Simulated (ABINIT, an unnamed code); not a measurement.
# Quasiparticle gap of LiH2N (P-42_1m) in ABINIT, part 3 of 3

Aim: the G0W0 gap of LiH2N (P-42_1m) on LDA, step by step.

ABINIT 10.8.3; LDA and many-body steps on it, plane waves. Known limits of the many-body steps: not at the basis limit; coarse k mesh.

So far. Step 4 (Empty states on the mesh, 4×4×2 mesh, 115 bands): On this mesh the gap is 3.308 eV. Step 5 (Screening, 4×4×2 mesh, 107 bands, screening to 176.9 eV): Local fields lower ε∞ by 11 %. On a Γ-centred mesh this coarse the value itself is usually too large, while a short band sum pulls it down.

## Step 6: Self-energy, 4×4×2 mesh, 107 bands, screening to 176.9 eV

The self-energy is evaluated for the states that the input lists, and the levels follow from it, in one-shot runs by the linearised quasiparticle equation.

This step: G0W0 on LDA, plane waves, norm-conserving pseudopotentials.

Input file run.abi:

```
acell 3*1.0 Angstrom
rprim 
  3.549629640000 0.000000000000 0.000000000000
  0.000000000000 3.549629640000 0.000000000000
  0.000000000000 0.000000000000 4.747717750000
ntypat 3
znucl 3 1 7
natom 8
typat 1 1 2 2 2 2 3 3
xred 
  0.500000000000 0.500000000000 0.000000000000
  0.000000000000 0.000000000000 0.000000000000
  0.155680380000 0.655680380000 0.640877360000
  0.344319620000 0.155680380000 0.359122640000
  0.844319620000 0.344319620000 0.640877360000
  0.655680380000 0.844319620000 0.359122640000
  0.000000000000 0.500000000000 0.780522380000
  0.500000000000 0.000000000000 0.219477620000
pp_dirpath "pseudos"
pseudos "Li.upf, H.upf, N.upf"
ecut 36
ngkpt 4 4 2
nshiftk 1
shiftk 0 0 0
kptopt 1
chksymbreak 0
istwfk *1
occopt 1
irdwfk 1
optdriver 4
nband 107
gwcalctyp 0
ecutsigx 36
symsigma 1
nkptgw 1
kptgw 
  0.0000000000 0.0000000000 0.0000000000
bdgw 
  9 12
ecuteps 6.5
irdscr 1
ppmodel 1
indata_prefix "in"
outdata_prefix "out"
tmpdata_prefix "tmp"
```

Command:

```
$ OMP_NUM_THREADS=1 mpirun -n 4 abinit run.abi > log
```

Numbers of over 12 decimals in the logs are rounded to 6 here.

What it wrote:

```text
.Version 10.8.3 of ABINIT. v10.8.2 released Aug 2026.

 Symmetries : space group P-4 2_1 m (#113); Bravais tP (primitive tetrag.)
[... echo of the input left out ...]
== DATASET  1 ==================================================================
-   mpi_nproc: 4, omp_nthreads: 1 (-1 if OMP is not activated)

--- !DatasetInfo
iteration_state: {dtset: 1, }
dimensions: {natom: 8, nkpt: 12, mband: 107, nsppol: 1, nspinor: 1, nspden: 1, mpw: 4184, }
cutoff_energies: {ecut:  36.0, pawecutdg:  -1.0, }
electrons: {nelect:   2.00000000E+01, charge:   0.00000000E+00, occopt:   1.00000000E+00, tsmear:   1.00000000E-02, }

 SIGMA: Calculation of the GW corrections

 Based on a program developped by R.W. Godby, V. Olevano, G. Onida, and L. Reining.
 Incorporated in ABINIT by V. Olevano, G.-M. Rignanese, and M. Torrent.
.Using double precision arithmetic ; gwpc =  8

[... cell and pseudopotentials left out ...]
--------------------------------------------------------------------------------

 ==== K-mesh for the wavefunctions ====
 Number of points in the irreducible wedge :    12
[... list of points left out ...]
 Together with  8 symmetry operations and time-reversal symmetry
 yields    32 points in the full Brillouin Zone.

 ==== Q-mesh for screening function ====
 Number of points in the irreducible wedge :    12
[... list of points left out ...]
 Together with  8 symmetry operations and time-reversal symmetry
 yields    32 points in the full Brillouin Zone.

 vcoul_init : cutoff-mode = AUXILIARY_FUNCTION
 q-points for optical limit:   1
     1)      0.000010    0.000020    0.000030
 setmesh: FFT mesh size selected  =    40x   40x   50
          total number of points  =        80000

 Number of electrons calculated from density =   20.0000; Expected =   20.0000
 average of density, n =  0.049543
 r_s =    1.6891
 omega_plasma =   21.4707 [eV]

 === KS Band Gaps ===
  >>>> For spin  1
   Minimum direct gap =   3.3082 [eV], located at k-point      :   0.0000  0.0000  0.0000
   Fundamental gap    =   3.3082 [eV], Top of valence bands at :   0.0000  0.0000  0.0000
                                       Bottom of conduction at :   0.0000  0.0000  0.0000
 SIGMA fundamental parameters:
 PLASMON POLE MODEL  1
 number of plane-waves for SigmaX                 4173
 number of plane-waves for SigmaC and W            311
 number of plane-waves for wavefunctions          4173
 number of bands                                   107
 number of independent spin polarizations            1
 number of spinorial components                      1
 number of k-points in IBZ                          12
 number of q-points in IBZ                          12
 number of symmetry operations                       8
 number of k-points in BZ                           32
 number of q-points in BZ                           32
 number of frequencies for dSigma/dE                 9
 frequency step for dSigma/dE [eV]                0.25
 number of omega for Sigma on real axis              0
 max omega for Sigma on real axis  [eV]           0.00
 zcut for avoiding poles [eV]                     0.10

 EPSILON^-1 parameters (SCR file):
 dimension of the eps^-1 matrix on file            311
 dimension of the eps^-1 matrix used               311
 number of plane-waves for wavefunctions          4173
 number of bands                                   107
 number of q-points in IBZ                          12
 number of frequencies                               2
 number of real frequencies                          1
 number of imag frequencies                          1

 matrix elements of self-energy operator (all in [eV])

 Perturbative Calculation

--- !SelfEnergy_ee
iteration_state: {dtset: 1, }
kpoint     : [   0.000,    0.000,    0.000, ]
spin       : 1
KS_gap     :    3.308
QP_gap     :    5.694
Delta_QP_KS:    2.386
data: !SigmaeeData |
     Band     E0 <VxcDFT>   SigX SigC(E0)      Z dSigC/dE  Sig(E)    E-E0       E
        9  -0.200 -15.852 -20.254   3.025   0.790  -0.266 -16.940  -1.087  -1.287
       10  -0.200 -15.852 -20.254   3.025   0.790  -0.266 -16.940  -1.087  -1.287
       11   3.108 -10.318  -5.653  -3.122   0.842  -0.188  -9.020   1.298   4.406
       12   4.922  -7.800  -3.051  -3.322   0.856  -0.168  -6.578   1.222   6.144

== END DATASET(S) ==============================================================
================================================================================

 -outvars: echo values of variables after computation  --------
           etotal      0.0000000000E+00
            nband         107
             nkpt          12
          spgroup         113
 [... the other variables as echoed above ...]

 Calculation completed.
```

Hardware: 4 MPI ranks of Intel Xeon Platinum 8259CL at 2.50GHz (Skylake/Cascade Lake), shared host.

This step gave:

- G0W0 gap on the points computed: 5.693 eV
- starting gap on the mesh: 3.308 eV
- k of the valence top: 0, 0, 0
- k of the conduction bottom: 0, 0, 0
- Z at the valence top: 0.79
- Z at the conduction bottom: 0.842
- least direct G0W0 gap on the computed points: 5.693 eV

The gap on the mesh goes from 3.31 eV to 5.69 eV, a correction of +2.38 eV.

Limits: finite bands, cutoff and mesh; coarse k mesh. v1 is the top filled band, c1 the lowest empty one. Levels before and after the correction, in eV, zero at the valence-band top of each column:

```
           conduction bottom  valence top
Kohn-Sham               3.31         0.00
     G0W0               5.69         0.00
```

```
             level  energy (eV)
Kohn-Sham  Γ v2-v1        0.000
Kohn-Sham     Γ c1        3.308
Kohn-Sham     Γ c2        5.121
     G0W0  Γ v2-v1        0.000
     G0W0     Γ c1        5.693
     G0W0     Γ c2        7.431
```

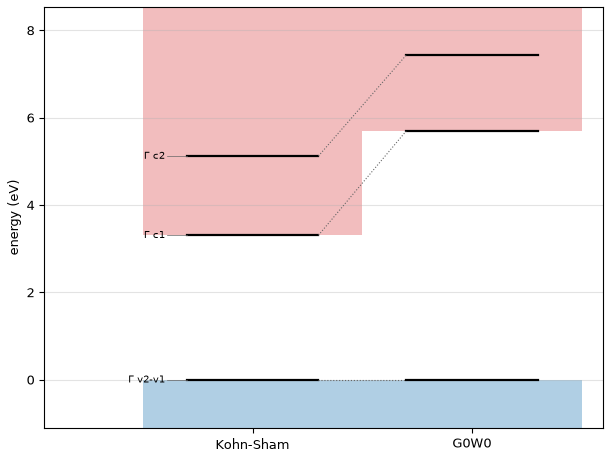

Levels before and after the correction. Shaded: valence and conduction bands.

## Step 8: What came out

```json
{
 "LDA gap": "3.31 eV, direct",
 "G0W0 gap on the mesh": "5.69 eV",
 "GW settings": "4×4×2 mesh, 107 bands, screening to 176.9 eV, Godby-Needs plasmon pole",
 "known limits": "not at the basis limit; coarse k mesh"
}
```

What this shows: G0W0 moves the gap on the mesh from 3.31 eV to 5.69 eV (+2.38 eV), with Z of 0.79 and 0.84 at the edges. Local fields lower the RPA ε∞ on this mesh from 3.12 to 2.78; a Γ-centred mesh this coarse tends to raise both, most where the direct gap is narrow, while a short band sum lowers them. Only 1 of the mesh's irreducible points was corrected, so a valley elsewhere could overtake. The dearest step here is «empty states on the mesh». Bands and cutoff are finite, so the gap is not at the basis limit. The miss can reach some tenths of an eV and take either sign; the mesh is an error of its own. In the G0W0 run levels were corrected at 1 k point alone, so a gap called «on the mesh» is the least over those, and an edge elsewhere would be missed. The 4×4×2 mesh is coarse for this cell, which bears on the long-range parts of exchange and screening.

[Paths, hosts, dates, memory and timing lines, banners, echoed tables and standing remarks are left out of the program output.]

[Logs are printed without paths, hosts, clocks, repeated set-up lines and the standing remarks that a program may print on its own settings, such as how far it seeks lower states.]

[Runs of the session that timed out or met a known fault of the program may be left out.]

[Hosts, paths, dates, database ids (printed as entryN), source tags and the programs' standing remarks are cut or masked in the printed files.]

[G0W0 gaps are taken among the corrected bands and points alone; a level outside them can change the order at an edge.]

[Where the unnamed code stands beside ABINIT at settings called matched, ABINIT's density can come from a denser mesh and the files from another edition; pairs whose starting gaps differed by over 0.03 eV were left out, so agreement reads better than it is.]
